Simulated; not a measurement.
# Mg3Cd: unfolded bands

Aim: the bands of Mg3Cd unfolded onto the small cell's zone, to see what the superstructure does to them. Spin–orbit coupling is left out of the bands unless a step names it.

Main program and level: unnamed code; DFT, LDA, plane-wave PAW, default files, scalar-relativistic.

## Step 1: The starting structure

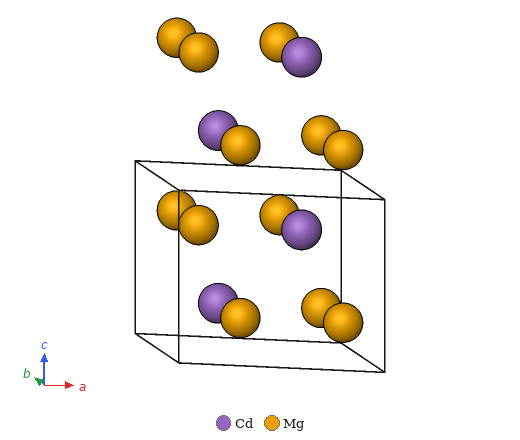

The starting structure, seen slightly off an axis (cadmium purple, magnesium orange). 1×1×2 cells are drawn.

## Step 2: Effective bands

The supercell folds the bands of 4 small cells together. Projecting each state on the small cell's wave vectors undoes that and gives the initial-state part of what angle-resolved photoemission maps, without matrix elements.

Contents of input.yaml:

```yaml
crystal:
  lattice:
    - [6.313, 0.0, 0.0]
    - [-3.1565, 5.4672183741, 0.0]
    - [0.0, 0.0, 5.074]
  atoms:
    - { symbol: Cd, position: [0.6666666667, 0.3333333333, 0.75] }
    - { symbol: Cd, position: [0.3333333333, 0.6666666667, 0.25] }
    - { symbol: Mg, position: [0.6659999999, 0.833, 0.75] }
    - { symbol: Mg, position: [0.833, 0.1670000001, 0.25] }
    - { symbol: Mg, position: [0.1670000001, 0.3340000001, 0.75] }
    - { symbol: Mg, position: [0.3340000001, 0.1670000001, 0.25] }
    - { symbol: Mg, position: [0.1670000001, 0.833, 0.75] }
    - { symbol: Mg, position: [0.833, 0.6659999999, 0.25] }
kpoints:
  mp_grid: { grid: [6, 6, 8] }
  band_path:
    path:
      - [[0.0, 0.0, 0.0], [0.5, 0.0, 0.0], [0.333333, 0.333333, 0.0], [0.0, 0.0, 0.0], [0.0, 0.0, 0.5], [0.5, 0.0, 0.5], [0.333333, 0.333333, 0.5], [0.0, 0.0, 0.5]]
      - [[0.5, 0.0, 0.5], [0.5, 0.0, 0.0]]
      - [[0.333333, 0.333333, 0.5], [0.333333, 0.333333, 0.0]]
    npoints: 5
scf:
  occupations: { method: fermi_dirac, width: 0.05 }
  n_extra_bands: 11
hamiltonian:
  xc: lda
  pseudopotentials: { kind: paw }
output:
  forces: true
  stress: true
  dos:
    projected: true
    de: 0.05
    e_range: [-30, 12]
    nscf_kmesh: { grid: [12, 12, 10] }
  fatbands: true
  eigenstates:
    kpoints:
      - [0.0, 0.0, 0.0]
      - [0.08333333, 0.0, 0.0]
      - [0.16666667, 0.0, 0.0]
      - [0.25, 0.0, 0.0]
      - [0.33333333, 0.0, 0.0]
      - [0.41666667, 0.0, 0.0]
      # [... 46 more points ...]
      - [-0.27777833, -0.444445, 0.5]
      - [-0.333334, -0.333334, 0.5]
    e_range: [-9.0, 4.0]
    unfold: { supercell_matrix: [[2, 0, 0], [0, 2, 0], [0, 0, 1]] }
  write_density: true
  write_potential: true
  elf: true
  volumetric_format: npy
```

Run with:

```
$ dft run input.yaml --threads 4 --pin off --max-ram 10240MiB --backend cpu --events-out ev --progress --plain --runs-dir out
```

Numbers of over 12 decimals in the logs are rounded to 6 here.

What it wrote:

```text
scf.n_extra_bands = 11 over 50 filled bands (N_el = 100.0): the run solves 61 bands
Engine: dft, aarch64-unknown-linux-gnu
Pseudopotentials: kind: paw
Pseudopotential: Cd, paw, valence charge 20, recommended cutoff 420 eV (normal), Cd.paw
Pseudopotential: Mg, paw, valence charge 10, recommended cutoff 420 eV (normal), Mg.paw
Functional definition: SPW92
  exchange = slater_x
  correlation = pw_c
Crystal: 8 atoms, lattice volume = 175.127 Å³
Basis set: ecut = 420 eV, 3437 PW (Γ)
Bands: 61, of which v1, the nominal top of the filled ones, is band 50 counted from 1 (49 counted from 0)
Symmetry: 24 space group operations
Space group: P63/mmc (ITA 194), of the structure as read, at distance tolerance 5.6e-5 Å
k-points: 35 of 288
Non-local potential: Cd, projectors of the file, l = 0: 3, l = 1: 2, l = 2: 2, l = 3: 1
Non-local potential: Mg, projectors of the file, l = 0: 3, l = 1: 2, l = 2: 1
PAW form: soft (Blöchl's): semilocal exchange-correlation on the pseudo side does not see the compensation charge
PAW frozen core: Cd, regenerated for the run's functional, and the local potential with it (the file was generated under x = pbe(κ = 0.804, μ = 0.219515), c = pbe(β = 0.066725))
PAW frozen core: Mg, regenerated for the run's functional, and the local potential with it (the file was generated under x = pbe(κ = 0.804, μ = 0.219515), c = pbe(β = 0.066725))
PAW one-centre angular grid: Cd, 590 points (default); XC on 64 Gauss nodes
PAW one-centre angular grid: Mg, 110 points (default); XC on 64 Gauss nodes
Initial density: superposition of atomic densities (neutral atoms: chi_scale 0, normalization atom), corrected by the library's trained network
Initial wavefunctions: pseudopotential atomic-orbital guess
Functional: x = slater, c = lda
SCF iter   1: F=—  HF=-27646.036586 eV  |F-HF|=—  |Δ(HF+E_count)|=         —  Δρ=7.34e-3  dr2=4.65e-2  ethr=1.77e-3  ⟨swp⟩=8.1  Hψ=8455  notcnv=0  defer=18
preconditioner: auto → Kerker (q_TF=auto, 2.485 Å⁻¹)  [metal: Δε(μ)=0.010 eV  Ē_g=9.264 eV  σ=0.050 eV  W_gap=0.05  n_scr=46 (ndim 8)  ℏωp=16.8 eV  f_vac=0.000  D(μ)=3.47/eV (n_scr^D=20)]
SCF iter   2: F=—  HF=-27646.006908 eV  |F-HF|=—  |Δ(HF+E_count)|=   2.97e-2  Δρ=2.75e-3  dr2=9.37e-3  ethr=4.65e-5  ⟨swp⟩=2.0  Hψ=4454  notcnv=0  defer=96
SCF iter   3: F=—  HF=-27646.004345 eV  |F-HF|=—  |Δ(HF+E_count)|=   2.56e-3  Δρ=8.85e-4  dr2=1.99e-3  ethr=9.37e-6  ⟨swp⟩=2.3  Hψ=3407  notcnv=0  defer=96
SCF iter   4: F=—  HF=-27646.004084 eV  |F-HF|=—  |Δ(HF+E_count)|=   2.62e-4  Δρ=2.16e-4  dr2=1.47e-4  ethr=1.99e-6  ⟨swp⟩=2.0  Hψ=2282  notcnv=0  defer=96
SCF iter   5: F=—  HF=-27646.004034 eV  |F-HF|=—  |Δ(HF+E_count)|=   4.98e-5  Δρ=8.02e-5  dr2=5.78e-6  ethr=1.47e-7  ⟨swp⟩=2.0  Hψ=2676  notcnv=0  defer=96
SCF iter   6: F=—  HF=-27646.004011 eV  |F-HF|=—  |Δ(HF+E_count)|=   2.30e-5  Δρ=1.00e-5  dr2=2.27e-7  ethr=5.78e-9  ⟨swp⟩=2.0  Hψ=3521  notcnv=0  defer=96
SCF iter   7: F=-27646.004011 eV  HF=-27646.004011 eV  |F-HF|=4.29e-9  |Δ(HF+E_count)|=   1.51e-9  Δρ=2.70e-6  dr2=1.73e-8  ethr=1.00e-10  ⟨swp⟩=13.0  Hψ=13426  notcnv=0
SCF 1 converged in 7 iterations: F = -27646.004011 eV  dr2 = 1.73e-8
  greatest PAW one-centre occupation: 1.000 electrons in one spin orbital (limit 2), on the Cd atom at site 1 (counted from 0), in its partial waves of l = 0
NSCF: frozen V_eff on 48 k-points
NSCF: frozen V_eff on 114 k-points
[...]
SCF converged after 7 iterations
Free energy (F): -27646.004011 eV
Harris-Foulkes:  -27646.004011 eV  (|F-HF|=4.29e-9)
Internal energy: -27645.975806 eV  (E = F + TS)
E sigma→0 (E₀):  -27645.989908 eV
Entropy (-TS):   -0.028205 eV (-3.526 meV/atom)
Fermi energy:    7.873150 eV
--- Per-component energies (eV) ---
  E_band       = -3058.676312
  E_kinetic    = 1462.150611
  E_local      = -16536.836536  (includes V_loc(G=0)·N_el)
  E_nonlocal   = 655.917071
  E_hartree    = 6637.702250
  E_xc         = -522.422763
  E_vxc        = -665.580164  (∫ρ·V_xc dr)
  E_paw        = -9518.690925  (= ΣΔE_a)
  E_vpaw       = -1249.731707  (= ΣTr[D̂ρ^β])
  E_aug_tail   = 0.000020  (compensation charges beyond the density's cutoff)
  E_ewald      = -9826.231546
  E_core_change = 2.436014  (= ΣΔE_core)
  E_smearing   = -0.028205  (= −TS)
  E_closure    = -0.000000  (closes the sum)
  Σ components = -27646.004011   (vs F -27646.004011, Δ=0.00e0)
--- Forces (eV/Å), atoms counted from 1 ---
  atom   1  Cd    -0.00000000    -0.00000000     0.00000000
  atom   2  Cd    -0.00000000     0.00000000     0.00000000
  atom   3  Mg    -0.10122695    -0.05844341     0.00000000
  atom   4  Mg    -0.10122695     0.05844341     0.00000000
  atom   5  Mg    -0.00000000     0.11688681     0.00000000
  atom   6  Mg     0.10122695     0.05844341     0.00000000
  atom   7  Mg     0.10122695    -0.05844341     0.00000000
  atom   8  Mg     0.00000000    -0.11688681     0.00000000
  max |Σ_I F_I| component: 1.39e-17 eV/Å
--- Stress (GPa, compression-positive) ---
       -3.151487       0.000000       0.000000
        0.000000      -3.151487       0.000000
        0.000000       0.000000      -3.482084
  P = ⅓ Tr σ = -3.2617 GPa (-32.617 kbar)
--- Band table (eV; the first three rows and the last of 35) ---
  k-point 0: bands = [... 46 lower, 5.5792, 5.8579, 5.8579, 6.0865, 7.0725, 10.3733, 10.8873, 10.8898, ... 7 higher]
  k-point 1: bands = [... 46 lower, 5.6724, 5.6724, 5.9378, 5.9378, 8.1289, 9.3971, 9.6613, 10.1894, ... 7 higher]
  k-point 2: bands = [... 46 lower, 5.9416, 5.9416, 6.1674, 6.1674, 8.1956, 8.5150, 9.2190, 9.2190, ... 7 higher]
  k-point 34: bands = [... 46 lower, 3.9302, 3.9302, 8.1033, 8.1033, 8.7465, 8.7465, 9.3465, 9.3465, ... 7 higher]
```

Elapsed: 29 s, on 4 threads of Arm Neoverse V1, shared host; peak memory 0.95 GiB.

Reading the cycles: dr2 is the Hartree energy of the density residual (eV), the measure of convergence; HF is the Harris–Foulkes estimate of the energy, which meets the free energy F at convergence.

This step gave:

| Quantity | Value |
| --- | --- |
| free energy | -27646.0040 eV |
| energy at zero smearing | -27645.9899 eV |
| smearing term TS | 0.02821 eV |
| Fermi energy | 7.873 eV |
| symmetry operations | 24 |
| pressure | -3.262 GPa |
| zero of energy | Fermi level |
| share of occupied states in no projected shell | 0.1221 of the occupied states in the window |
| DOS at the Fermi level | 2.432 states/eV/cell |

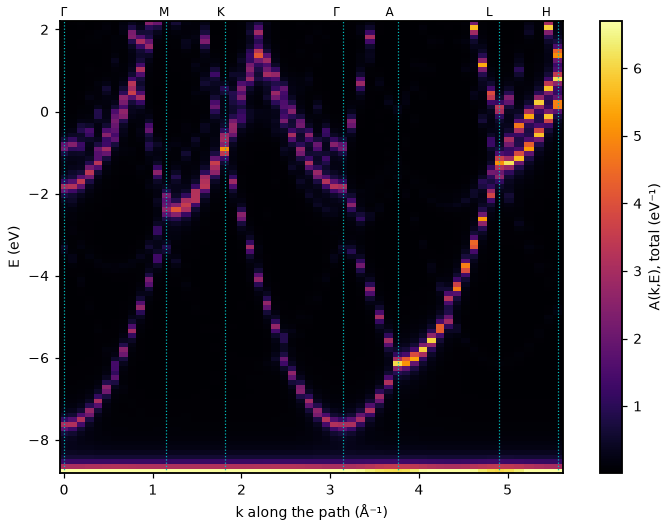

A(k,E), total over k along the path and E. Zero: Fermi level.

The electronic bands at the labelled points (eV, zero at the Fermi level; # counts the bands kept):

```csv
point,#15,#16,#17,#18,#19,#20,#21,#22
Γ,-2.35,-2.08,-2.08,-1.85,-0.86,2.44,2.95,2.96
M,-0.66,-0.40,-0.21,-0.05,0.95,1.22,1.26,1.55
K,-0.94,-0.62,-0.21,-0.21,0.09,0.27,0.54,0.54
Γ,-2.35,-2.08,-2.08,-1.85,-0.86,2.44,2.95,2.96
A,-1.28,-1.28,-1.28,-1.28,-1.14,-1.14,0.06,0.06
L,-2.30,-2.30,-2.02,-2.02,2.12,2.12,3.03,3.03
H,-4.00,-4.00,0.17,0.17,0.81,0.81,1.41,1.41
A,-1.28,-1.28,-1.28,-1.28,-1.14,-1.14,0.06,0.06
jump to L,-2.30,-2.30,-2.02,-2.02,2.12,2.12,3.03,3.03
M,-0.66,-0.40,-0.21,-0.05,0.95,1.22,1.26,1.55
jump to H,-4.00,-4.00,0.17,0.17,0.81,0.81,1.41,1.41
K,-0.94,-0.62,-0.21,-0.21,0.09,0.27,0.54,0.54
```

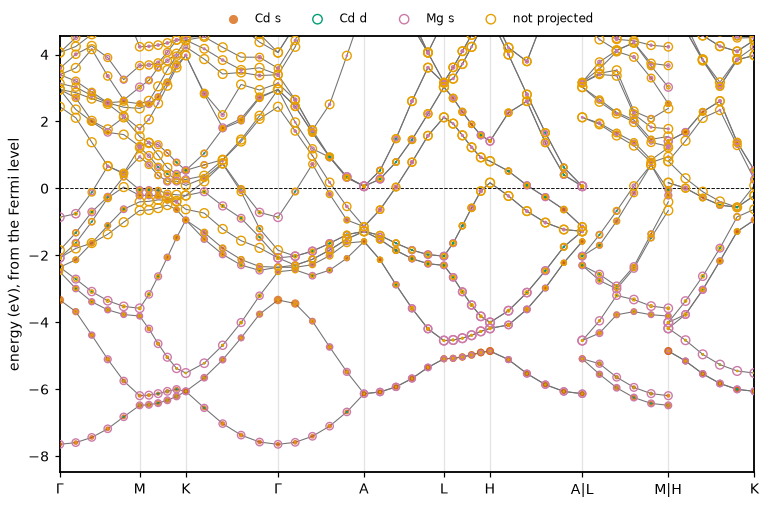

Electronic bands along the path; dots are coloured as in the legend, and their area grows with the weight.

Peaks of A(k,E) at the labelled points: for each region the eleven nearest the zero at most, each over 6 % of that point's highest, and the highest may be left out; weight and spread sum the levels within three half widths or 0.3 eV, so near peaks share levels. Peaks of the spectral function:

```
point  weight on  E (eV)  A (1/eV)  weight near the peak  rms spread of levels (eV)
    Γ      total   -7.64     3.186                 0.984                          0
    Γ      total   -3.34     0.498                 0.149                          0
    Γ      total   -1.84     3.184                 1.022                       0.04
    Γ      total   -0.86     2.588                 0.802                          0
    M      total   -3.34     0.952                 0.284                          0
    M      total   -2.36     2.738                 1.647                      0.166
    M      total   -2.08     2.403                 1.321                      0.141
    K      total   -0.94     5.532                 1.651                          0
    K      total   -0.62     3.519                 0.958                          0
    K      total    0.54     0.996                 0.302                      0.039
    A      total   -6.14     6.135                 1.932                          0
    L      total   -1.58     2.616                 1.977                      0.142
    L      total   -1.28     5.167                 1.986                      0.066
    L      total    0.06     4.176                 1.299                          0
    H      total    0.18     6.245                 1.922                          0
    H      total    0.82     6.288                 1.887                          0
    H      total    1.42      6.13                 1.872                          0
```

The DOS has structure finer than the step of the table below, so its rows give means over 1 eV, whole bins alone (the curve runs from -10.4 to 3.73 eV). Peaks (eV: height): total -8.8: 154; Cd 4d -8.8: 153; Mg 3s -5.1: 1.19, -4.4: 1.59, -3.2: 1.82, 0.6: 1.02; Mg 3p* 3.1: 2.93; Cd 5s -5.1: 1.12, -4.0: 0.673.

* holds the states left over by the projection beside any projected weight of its own, shared among the starred shells. Table of DOS by E, zero at the Fermi level; means over each step; values in states/eV/cell:

```csv
E (eV),total,Cd 4d,Mg 3s,Mg 3p*,Cd 5s,Cd 5p*
-9,20.0,19.8,0.134,0.0207,0.00970,0.00694
-8,0.0386,0,0.0271,2.2e-5,0.0114,1.3e-5
-7,0.902,0.00471,0.603,0.00139,0.292,0.00102
-6,1.43,0.0130,0.870,0.00840,0.535,0.00421
-5,1.76,0.0198,0.941,0.0323,0.753,0.0123
-4,2.10,0.0198,1.38,0.100,0.570,0.0358
-3,2.46,0.0214,1.62,0.291,0.428,0.0989
-2,2.78,0.0196,1.43,0.727,0.355,0.243
-1,3.15,0.0142,1.01,1.42,0.232,0.475
0,2.81,0.0122,0.788,1.36,0.202,0.452
1,3.59,0.0140,0.893,1.90,0.152,0.633
2,3.68,0.00983,0.734,2.12,0.109,0.707
3,4.19,0.00649,0.485,2.70,0.0983,0.900
```

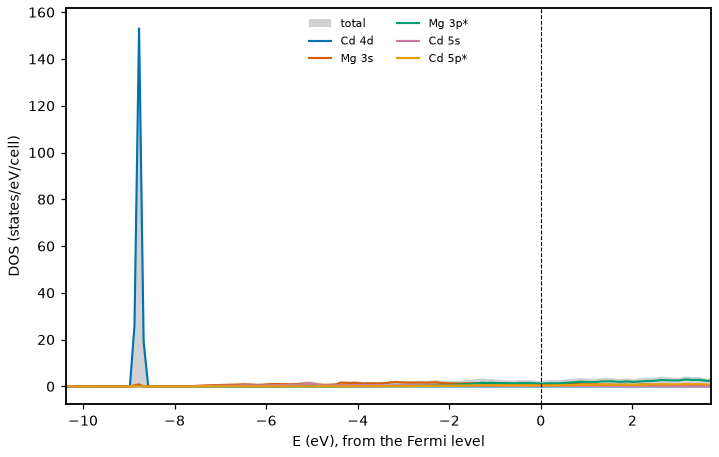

DOS, plotted against E.

This run's widths, added to any smearing of the DOS itself: Gaussian 0.15 eV, Lorentzian 0.2 eV plus 0.03 an eV of depth. Intensity against binding energy, zero at the Fermi level; values in % of the maximum within 13 eV:

| binding energy (eV) | 21.2 eV | 60 eV | 900 eV | 1486.7 eV | 5414.7 eV |
| --- | --- | --- | --- | --- | --- |
| 0 | 1.29 | 0.226 | 0.318 | 0.371 | 1.07 |
| 2 | 3.12 | 0.518 | 0.860 | 1.02 | 3.12 |
| 4 | 2.77 | 0.622 | 1.06 | 1.27 | 4.14 |
| 6 | 2.29 | 0.995 | 1.33 | 1.49 | 3.76 |
| 8 | 9.42 | 9.30 | 9.33 | 9.34 | 9.52 |
| 10 | 3.92 | 3.89 | 3.90 | 3.90 | 3.93 |

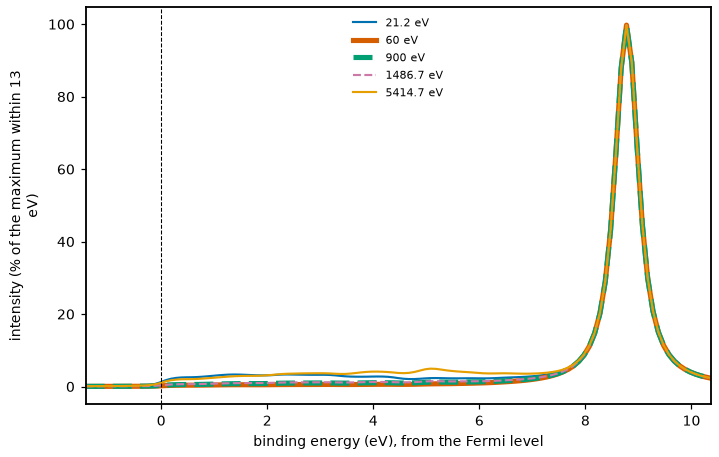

Intensity against binding energy.

Maxima picked by a test of local sharpness, so broad peaks and shoulders can be missing; peaks within 0.45 eV of a curve's cut are left out. Valence peaks, by row:

```csv
photon energy (eV),binding energy (eV),height (% of the maximum within 13 eV),main shell,its share (%)
21.2,8.8,100,Cd 4d,99.63
60,8.8,100,Cd 4d,99.96
900,8.8,100,Cd 4d,99.92
1487,8.8,100,Cd 4d,99.9
5415,8.8,100,Cd 4d,99.69
5415,5.1,4.97,Cd 5s,71.24
```

Shapes are the site's partial DOS without matrix elements, which overweights lines from ligand s bands. Table of intensity, Mg L2,3 by emission energy less the core level's binding energy, zero at the Fermi level; read off at these points:

```
emission energy less the core level's binding energy (eV)  intensity, Mg L2,3 (% of the unpolarised maximum)
                                                      -10                                              0.670
                                                       -9                                               8.52
                                                       -8                                               4.00
                                                       -7                                               35.1
                                                       -6                                               51.7
                                                       -5                                               60.0
                                                       -4                                               83.8
                                                       -3                                               99.9
                                                       -2                                               85.7
                                                       -1                                               62.0
                                                        0                                               21.9
                                                        1                                              0.446
```

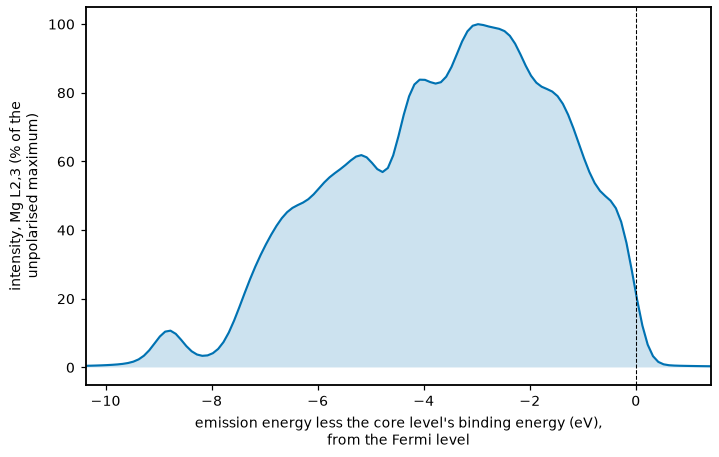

Intensity, Mg L2,3, plotted against emission energy less the core level's binding energy.

Window up to 3.7 eV. Shell moments, by row:

| element | shell | occupied states an atom | centre of occupied part (eV) | rms width of occupied part (eV) | centre up to the window's top (eV) | rms width up to the window's top (eV) |
| --- | --- | --- | --- | --- | --- | --- |
| Cd | 5s | 1.642 | -4.18 | 1.835 | -3.452 | 2.592 |
| Cd | 5p* | 0.5546 | -1.431 | 1.212 | 1.074 | 1.948 |
| Cd | 4d | 9.973 | -8.748 | 0.4329 | -8.728 | 0.6244 |
| Mg | 3s | 1.396 | -3.573 | 1.989 | -2.34 | 2.848 |
| Mg | 3p* | 0.5501 | -1.408 | 1.182 | 1.086 | 1.932 |

Shapes are the site's partial DOS without matrix elements, which overweights lines from ligand s bands. Emission peaks, by row:

```csv
line,energy (eV),height (%)
"Mg L2,3",-8.8,10.81
"Mg L2,3",-5.2,61.88
"Mg L2,3",-4.05,83.97
"Mg L2,3",-3,100
```

(Continued in part 2 of 2.)

[Logs are printed without paths, hosts, clocks, repeated set-up lines and the standing remarks that a program may print on its own settings, such as how far it seeks lower states.]

[Hosts, paths, dates, database ids (printed as entryN), source tags and the programs' standing remarks are cut or masked in the printed files.]

[Maps of the electrostatic potential energy from the program leave out the sawtooth potential of an applied field or a dipole correction, so their vacuum need not be flat; work functions include it.]
